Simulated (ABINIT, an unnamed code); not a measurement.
# How the form of the self-energy moves the gap of SnSe2 (P-3m1)

How much does the gap of SnSe2 (P-3m1) depend on the approximation to the self-energy?

Method: PBE and many-body steps on it, plane waves, in ABINIT 10.8.3.

**What was measured.**

- Gap 1.21 ± 0.04 eV: quasiparticle gap from STS band edges on large flat area; scanning tunneling spectroscopy, log dI/dV edge fit; 77.6 K; bulk crystal (n-type SnSe2 region of partially converted crystal) (“Lateral heterostructures formed by thermally converting n-type SnSe2 to p-type SnSe”, 2018, arxiv:1804.01202).

- Gap 1 eV: indirect gap from optical absorption (approximate); optical absorption; bulk crystal (quoted in “Lateral heterostructures formed by thermally converting n-type SnSe2 to p-type SnSe”, 2018, arxiv:1804.01202).

- Gap 1.207 eV: direct band-edge excitonic transition; piezoreflectance; 300 K; bulk crystal (CVT-grown single crystal) (“Temperature Dependent Excitonic Transition Energy and Enhanced Electron-Phonon Coupling in Layered Ternary SnS2-xSex Semiconductors with Fully Tunable Stoichiometry”, 2021, pmc:8069899).

## Step 1: The structure

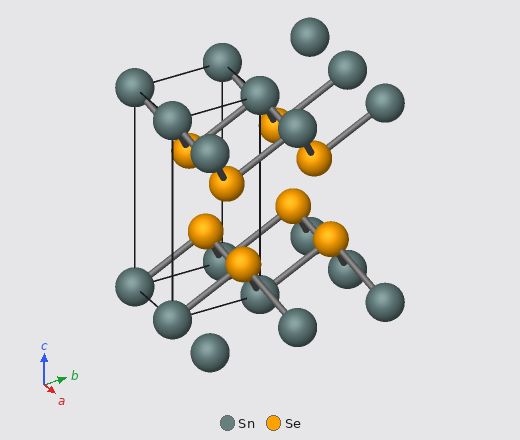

The starting structure, seen slightly off an axis (tin teal, selenium orange). 2×2×1 cells are drawn. Bonds to atoms that aren't drawn are left out. Some periodic images of atoms are drawn too.

The cell and positions come from the Crystallography Open Database and are kept as given unless a step says otherwise.

## Step 2: Empty states on the mesh, 3×3×2 mesh, 582 bands

This step: ABINIT 10.8.3; DFT, PBE, plane waves, norm-conserving pseudopotentials.

The sums over transitions need many empty states on a uniform mesh; this step solves for them.

run.abi reads:

```
acell 3*1.0 Angstrom
rprim 
  3.810999999987 0.000000000003 0.000000000000
  -1.905499999996 3.300422813810 0.000000000000
  0.000000000000 0.000000000000 6.136000000000
ntypat 2
znucl 50 34
natom 3
typat 1 2 2
xred 
  0.000000000000 0.000000000000 0.000000000000
  0.333333333333 0.666666666667 0.249000000000
  0.666666666667 0.333333333333 0.751000000000
pp_dirpath "pseudos"
pseudos "Sn.upf, Se.upf"
ecut 48
ngkpt 3 3 2
nshiftk 1
shiftk 0 0 0
kptopt 1
chksymbreak 0
iscf -2
irdden 1
istwfk *1
nband 582
nbdbuf 52
tolwfr 1e-09
nstep 60
prtvol 0
indata_prefix "in"
outdata_prefix "out"
tmpdata_prefix "tmp"
```

On the command line:

```bash
$ OMP_NUM_THREADS=1 mpirun -n 6 abinit run.abi > log
```

Numbers of over 12 decimals in the logs are rounded to 6 here.

Output:

```text
.Version 10.8.3 of ABINIT. v10.8.2 released Aug 2026.

 Symmetries : space group P-3 m 1 (#164); Bravais hP (primitive hexag.)
[... echo of the input left out ...]
== DATASET  1 ==================================================================
-   mpi_nproc: 6, omp_nthreads: 1 (-1 if OMP is not activated)

--- !DatasetInfo
iteration_state: {dtset: 1, }
dimensions: {natom: 3, nkpt: 6, mband: 582, nsppol: 1, nspinor: 1, nspden: 1, mpw: 8305, }
cutoff_energies: {ecut:  48.0, pawecutdg:  -1.0, }
[...]
7.39836    7.39837    7.42082    7.42083    7.44429    7.44429    7.47015    7.49919
   7.51970    7.52100    7.52111    7.53902    7.53989    7.55459    7.55527    7.55979
   7.56268    7.56476    7.58445    7.61740    7.61889    7.63468
 prteigrs : prtvol=0 or 1, do not print more k-points.

== END DATASET(S) ==============================================================
================================================================================

 -outvars: echo values of variables after computation  --------
            nband         582
             nkpt           6
          spgroup         164
 [... the other variables as echoed above ...]

 Calculation completed.
```

Elapsed: 7.7 min, on 6 MPI ranks of Arm Neoverse V1, shared host; peak memory 1.1 GiB; 46 min of CPU time.

This step gave:

- gap: 1.100 eV
- k of the valence top: 0, 0, 0
- k of the conduction bottom: 0, 0, 0
- least direct gap: 1.100 eV
- k points computed: 6
- lowest point of the top converged band, above the valence top: 186.9134 eV

On this mesh the gap is 1.100 eV.

The density comes from a self-consistent run that is not shown.

## Step 3: Screening, 3×3×2 mesh, 237 bands, screening to 176.9 eV

The RPA dielectric matrix is built and inverted for each q.

This step: RPA screening on PBE, plane waves, norm-conserving pseudopotentials.

run.abi: that of step 2 with these lines changed.

```diff
@@ -21,10 +21,11 @@
 chksymbreak 0
-iscf -2
-irdden 1
 istwfk *1
-nband 582
-nbdbuf 52
-tolwfr 1e-09
-nstep 60
-prtvol 0
+occopt 1
+irdwfk 1
+optdriver 3
+nband 237
+ecuteps 6.5
+inclvkb 2
+awtr 1
+symchi 1
 indata_prefix "in"
```

On the command line:

```bash
$ OMP_NUM_THREADS=1 mpirun -n 8 abinit run.abi > log
```

Output:

```text
.Version 10.8.3 of ABINIT. v10.8.2 released Aug 2026.

 Symmetries : space group P-3 m 1 (#164); Bravais hP (primitive hexag.)
[... echo of the input left out ...]
== DATASET  1 ==================================================================
-   mpi_nproc: 8, omp_nthreads: 1 (-1 if OMP is not activated)

--- !DatasetInfo
iteration_state: {dtset: 1, }
dimensions: {natom: 3, nkpt: 6, mband: 237, nsppol: 1, nspinor: 1, nspden: 1, mpw: 8305, }
cutoff_energies: {ecut:  48.0, pawecutdg:  -1.0, }
electrons: {nelect:   7.00000000E+01, charge:   0.00000000E+00, occopt:   1.00000000E+00, tsmear:   1.00000000E-02, }

 SCREENING: Calculation of the susceptibility and dielectric matrices

 Based on a program developped by R.W. Godby, V. Olevano, G. Onida, and L. Reining.
 Incorporated in ABINIT by V. Olevano, G.-M. Rignanese, and M. Torrent.
.Using double precision arithmetic ; gwpc =  8

[... cell and pseudopotentials left out ...]
--------------------------------------------------------------------------------

 ==== K-mesh for the wavefunctions ====
 Number of points in the irreducible wedge :     6
[... list of points left out ...]
 Together with 12 symmetry operations and time-reversal symmetry
 yields    18 points in the full Brillouin Zone.

 ==== Q-mesh for the screening function ====
 Number of points in the irreducible wedge :     6
[... list of points left out ...]
 Together with 12 symmetry operations and time-reversal symmetry
 yields    18 points in the full Brillouin Zone.

 setmesh: FFT mesh size selected  =    27x   27x   50
          total number of points  =        36450

 vcoul_init : cutoff-mode = AUXILIARY_FUNCTION
 q-points for optical limit:   1
     1)      0.000010    0.000020    0.000030

- screening: taking advantage of time-reversal symmetry
- Maximum band index for partially occupied states nbvw = 35
- Remaining bands to be divided among processors   nbcw = 202
- Number of bands treated by each node ~25

 Number of electrons calculated from density =   70.0000; Expected =   70.0000
 average of density, n =  0.134403
 r_s =    1.2111
 omega_plasma =   35.3638 [eV]

 calculating chi0 at frequencies [eV] :
  1    0.000000E+00    0.000000E+00
  2    0.000000E+00    3.536384E+01

--------------------------------------------------------------------------------
  q-point number  1        q = ( 0.000000, 0.000000, 0.000000) [r.l.u.]
--------------------------------------------------------------------------------
[... chi0 elements left out ...]
 For q-point:  0.000010 0.000020 0.000030
  dielectric constant =  19.5683
  dielectric constant without local fields =  22.2856

  Average fulfillment of the sum rule on Im[epsilon] for q-point    1 :     51.59  [%]
[... wings left out ...]
  q-point number  2        q = ( 0.333333, 0.000000, 0.000000) [r.l.u.]
--------------------------------------------------------------------------------
[... chi0 elements left out ...]
  Average fulfillment of the sum rule on Im[epsilon] for q-point    2 :     54.41  [%]

 [... 4 further q-points ...]
```

It took 80 s on 8 MPI ranks; peak memory 2.8 GiB.

This step gave:

```
ε∞ with local fields, on this mesh, along the program's q direction : 19.57
the same without local fields                                       : 22.29
plasma frequency                                                    : 35.36 eV
plane waves in the screening matrix                                 : 391
```

Local fields lower ε∞ by 12 %. On a Γ-centred mesh this coarse the value itself is usually too large, while a short band sum pulls it down.

## Step 4: G0W0, Godby-Needs plasmon pole

The self-energy is evaluated for the states that the input lists, and the levels follow from it, in one-shot runs by the linearised quasiparticle equation.

This step: G0W0 on PBE, plane waves, norm-conserving pseudopotentials.

run.abi: that of step 3 with these lines changed.

```diff
@@ -24,8 +24,15 @@
 irdwfk 1
-optdriver 3
+optdriver 4
 nband 237
+gwcalctyp 0
+ecutsigx 48
+symsigma 1
+nkptgw 1
+kptgw 
+  0.0000000000 0.0000000000 0.0000000000
+bdgw 
+  33 37
 ecuteps 6.5
-inclvkb 2
-awtr 1
-symchi 1
+irdscr 1
+ppmodel 1
 indata_prefix "in"
```

Output:

```text
.Version 10.8.3 of ABINIT. v10.8.2 released Aug 2026.

 Symmetries : space group P-3 m 1 (#164); Bravais hP (primitive hexag.)
[... echo of the input left out ...]
== DATASET  1 ==================================================================
-   mpi_nproc: 8, omp_nthreads: 1 (-1 if OMP is not activated)

--- !DatasetInfo
iteration_state: {dtset: 1, }
dimensions: {natom: 3, nkpt: 6, mband: 237, nsppol: 1, nspinor: 1, nspden: 1, mpw: 8305, }
cutoff_energies: {ecut:  48.0, pawecutdg:  -1.0, }
electrons: {nelect:   7.00000000E+01, charge:   0.00000000E+00, occopt:   1.00000000E+00, tsmear:   1.00000000E-02, }

 SIGMA: Calculation of the GW corrections

 Based on a program developped by R.W. Godby, V. Olevano, G. Onida, and L. Reining.
 Incorporated in ABINIT by V. Olevano, G.-M. Rignanese, and M. Torrent.
.Using double precision arithmetic ; gwpc =  8

[... cell and pseudopotentials left out ...]
--------------------------------------------------------------------------------

 ==== K-mesh for the wavefunctions ====
 Number of points in the irreducible wedge :     6
[... list of points left out ...]
 Together with 12 symmetry operations and time-reversal symmetry
 yields    18 points in the full Brillouin Zone.

 ==== Q-mesh for screening function ====
 Number of points in the irreducible wedge :     6
[... list of points left out ...]
 Together with 12 symmetry operations and time-reversal symmetry
 yields    18 points in the full Brillouin Zone.

 vcoul_init : cutoff-mode = AUXILIARY_FUNCTION
 q-points for optical limit:   1
     1)      0.000010    0.000020    0.000030
 setmesh: FFT mesh size selected  =    40x   40x   75
          total number of points  =       120000

 Number of electrons calculated from density =   70.0000; Expected =   70.0000
 average of density, n =  0.134403
 r_s =    1.2111
 omega_plasma =   35.3638 [eV]

 === KS Band Gaps ===
  >>>> For spin  1
   Minimum direct gap =   1.0998 [eV], located at k-point      :   0.0000  0.0000  0.0000
   Fundamental gap    =   1.0998 [eV], Top of valence bands at :   0.0000  0.0000  0.0000
                                       Bottom of conduction at :   0.0000  0.0000  0.0000
 SIGMA fundamental parameters:
 PLASMON POLE MODEL  1
 number of plane-waves for SigmaX                 8305
 number of plane-waves for SigmaC and W            391
 number of plane-waves for wavefunctions          8305
 number of bands                                   237
 number of independent spin polarizations            1
 number of spinorial components                      1
 number of k-points in IBZ                           6
 number of q-points in IBZ                           6
 number of symmetry operations                      12
 number of k-points in BZ                           18
 number of q-points in BZ                           18
 number of frequencies for dSigma/dE                 9
 frequency step for dSigma/dE [eV]                0.25
 number of omega for Sigma on real axis              0
 max omega for Sigma on real axis  [eV]           0.00
 zcut for avoiding poles [eV]                     0.10

 EPSILON^-1 parameters (SCR file):
 dimension of the eps^-1 matrix on file            391
 dimension of the eps^-1 matrix used               391
 number of plane-waves for wavefunctions          8305
 number of bands                                   237
 number of q-points in IBZ                           6
 number of frequencies                               2
 number of real frequencies                          1
 number of imag frequencies                          1

 matrix elements of self-energy operator (all in [eV])

 Perturbative Calculation

--- !SelfEnergy_ee
iteration_state: {dtset: 1, }
kpoint     : [   0.000,    0.000,    0.000, ]
spin       : 1
KS_gap     :    1.100
QP_gap     :    1.701
Delta_QP_KS:    0.601
data: !SigmaeeData |
     Band     E0 <VxcDFT>   SigX SigC(E0)      Z dSigC/dE  Sig(E)    E-E0       E
       33   5.249 -14.622 -16.811   1.734   0.789  -0.268 -14.981  -0.359   4.890
       34   5.249 -14.622 -16.811   1.734   0.789  -0.268 -14.981  -0.359   4.890
       35   5.637 -14.683 -16.739   1.591   0.792  -0.263 -15.051  -0.368   5.269
       36   6.737 -13.871 -10.050  -3.534   0.809  -0.237 -13.639   0.233   6.969
       37   8.603 -11.502  -7.047  -4.289   0.814  -0.229 -11.368   0.135   8.738

== END DATASET(S) ==============================================================
================================================================================

 -outvars: echo values of variables after computation  --------
           etotal      0.0000000000E+00
            nband         237
             nkpt           6
          spgroup         164
 [... the other variables as echoed above ...]

 Calculation completed.
```

Elapsed: 11 s, on 8 MPI ranks; peak memory 2 GiB.

Numbers from this step:

```yaml
g0w0_gap_on_the_points_computed: 1.700 eV
starting_gap_on_the_mesh: 1.100 eV
k_of_the_valence_top: 0, 0, 0
k_of_the_conduction_bottom: 0, 0, 0
z_at_the_valence_top: 0.792
z_at_the_conduction_bottom: 0.809
least_direct_g0w0_gap_on_the_computed_points: 1.700 eV
```

The gap on the mesh goes from 1.10 eV to 1.70 eV, a correction of +0.60 eV.

## Step 5: G0W0, von der Linden-Horsch plasmon pole

run.abi: that of step 4 with these lines changed.

```diff
@@ -36,3 +36,3 @@
 irdscr 1
-ppmodel 1
+ppmodel 3
 indata_prefix "in"
```

Output:

```text
.Version 10.8.3 of ABINIT. v10.8.2 released Aug 2026.

 Symmetries : space group P-3 m 1 (#164); Bravais hP (primitive hexag.)
[... echo of the input left out ...]
== DATASET  1 ==================================================================
-   mpi_nproc: 8, omp_nthreads: 1 (-1 if OMP is not activated)

--- !DatasetInfo
iteration_state: {dtset: 1, }
dimensions: {natom: 3, nkpt: 6, mband: 237, nsppol: 1, nspinor: 1, nspden: 1, mpw: 8305, }
cutoff_energies: {ecut:  48.0, pawecutdg:  -1.0, }
electrons: {nelect:   7.00000000E+01, charge:   0.00000000E+00, occopt:   1.00000000E+00, tsmear:   1.00000000E-02, }

 SIGMA: Calculation of the GW corrections

 Based on a program developped by R.W. Godby, V. Olevano, G. Onida, and L. Reining.
 Incorporated in ABINIT by V. Olevano, G.-M. Rignanese, and M. Torrent.
.Using double precision arithmetic ; gwpc =  8

[... cell and pseudopotentials left out ...]
--------------------------------------------------------------------------------

 ==== K-mesh for the wavefunctions ====
 Number of points in the irreducible wedge :     6
[... list of points left out ...]
 Together with 12 symmetry operations and time-reversal symmetry
 yields    18 points in the full Brillouin Zone.

 ==== Q-mesh for screening function ====
 Number of points in the irreducible wedge :     6
[... list of points left out ...]
 Together with 12 symmetry operations and time-reversal symmetry
 yields    18 points in the full Brillouin Zone.

 vcoul_init : cutoff-mode = AUXILIARY_FUNCTION
 q-points for optical limit:   1
     1)      0.000010    0.000020    0.000030
 setmesh: FFT mesh size selected  =    40x   40x   75
          total number of points  =       120000

 Number of electrons calculated from density =   70.0000; Expected =   70.0000
[...]
number of q-points in IBZ                           6
 number of symmetry operations                      12
 number of k-points in BZ                           18
 number of q-points in BZ                           18
 number of frequencies for dSigma/dE                 9
 frequency step for dSigma/dE [eV]                0.25
 number of omega for Sigma on real axis              0
 max omega for Sigma on real axis  [eV]           0.00
 zcut for avoiding poles [eV]                     0.10

 EPSILON^-1 parameters (SCR file):
 dimension of the eps^-1 matrix on file            391
 dimension of the eps^-1 matrix used               391
 number of plane-waves for wavefunctions          8305
 number of bands                                   237
 number of q-points in IBZ                           6
 number of frequencies                               2
 number of real frequencies                          1
 number of imag frequencies                          1

 matrix elements of self-energy operator (all in [eV])

 Perturbative Calculation

--- !SelfEnergy_ee
iteration_state: {dtset: 1, }
kpoint     : [   0.000,    0.000,    0.000, ]
spin       : 1
KS_gap     :    1.100
QP_gap     :    1.791
Delta_QP_KS:    0.691
data: !SigmaeeData |
     Band     E0 <VxcDFT>   SigX SigC(E0)      Z dSigC/dE  Sig(E)    E-E0       E
       33   5.249 -14.622 -16.811   1.022   0.867  -0.153 -15.635  -1.013   4.237
       34   5.249 -14.622 -16.811   1.022   0.867  -0.153 -15.635  -1.013   4.237
       35   5.637 -14.683 -16.739   0.883   0.868  -0.152 -15.700  -1.017   4.620
       36   6.737 -13.871 -10.050  -4.192   0.881  -0.135 -14.198  -0.326   6.410
       37   8.603 -11.502  -7.047  -4.945   0.889  -0.125 -11.938  -0.436   8.167

== END DATASET(S) ==============================================================
================================================================================

 -outvars: echo values of variables after computation  --------
           etotal      0.0000000000E+00
            nband         237
             nkpt           6
          spgroup         164
 [... the other variables as echoed above ...]

 Calculation completed.
```

The job ended after 8.3 s (8 MPI ranks; peak memory 1.7 GiB).

Numbers from this step:

```yaml
g0w0_gap_on_the_points_computed: 1.79 eV
starting_gap_on_the_mesh: 1.100 eV
k_of_the_valence_top: 0, 0, 0
k_of_the_conduction_bottom: 0, 0, 0
z_at_the_valence_top: 0.868
z_at_the_conduction_bottom: 0.881
least_direct_g0w0_gap_on_the_computed_points: 1.79 eV
```

Against G0W0 in ABINIT (3×3×2 mesh, 237 bands, screening to 176.9 eV, Godby-Needs plasmon pole), the gap moves by +0.090 eV.

(Continued in part 2 of 2.)

[Paths, hosts, dates, memory and timing lines, banners, echoed tables and standing remarks are left out of the program output.]

[Logs are printed without paths, hosts, clocks, repeated set-up lines and the standing remarks that a program may print on its own settings, such as how far it seeks lower states.]

[Runs of the session that timed out or met a known fault of the program may be left out.]

[Hosts, paths, dates, database ids (printed as entryN), source tags and the programs' standing remarks are cut or masked in the printed files.]

[G0W0 gaps are taken among the corrected bands and points alone; a level outside them can change the order at an edge.]

[Where the unnamed code stands beside ABINIT at settings called matched, ABINIT's density can come from a denser mesh and the files from another edition; pairs whose starting gaps differed by over 0.03 eV were left out, so agreement reads better than it is.]
